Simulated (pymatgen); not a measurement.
# Neutron powder lines of La₂Fe₂S₂O₃

La₂Fe₂S₂O₃ is tetragonal, space group I4/mmm (No. 139). This is a computed pattern, not a measured one: kinematic neutron intensities for neutrons of 1 Å from 1° to 40°, with the atoms at rest, nuclear scattering alone. Lines under 1 % of the strongest are left out.

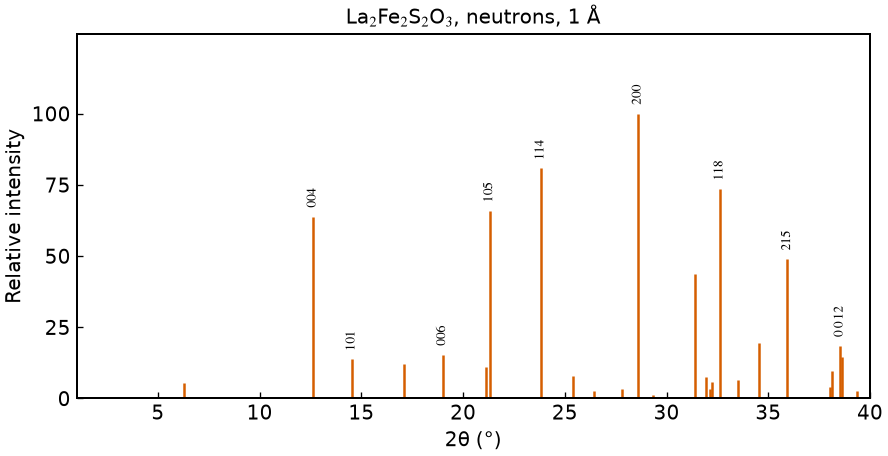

## Questions

1. Which spacing of lattice planes gives the strongest line?
2. Where would the line at 31.38° stand with neutrons of 1.54 Å?
3. (200) stands at 28.61° and (004) at 12.63°. What are a and c of this tetragonal cell?

## Answers

1. d = λ / (2 sin θ) = 1.0000 / (2 × sin 14.305°) = 2.024 Å; the planes are (200).
2. The spacing stays at 1.849 Å, so sin θ = 1.54 / (2 × 1.849) = 0.4164 and 2θ = 49.2°.
3. (200) gives a = d√(h² + k²) = 2.024 × 2.000 = 4.05 Å; (004) gives c = 4d = 4 × 4.546 = 18.18 Å.

The run (pymatgen, neutron powder pattern, La2Fe2S2O3) took 1.5 s on 1 thread of Arm Neoverse V1, shared host.
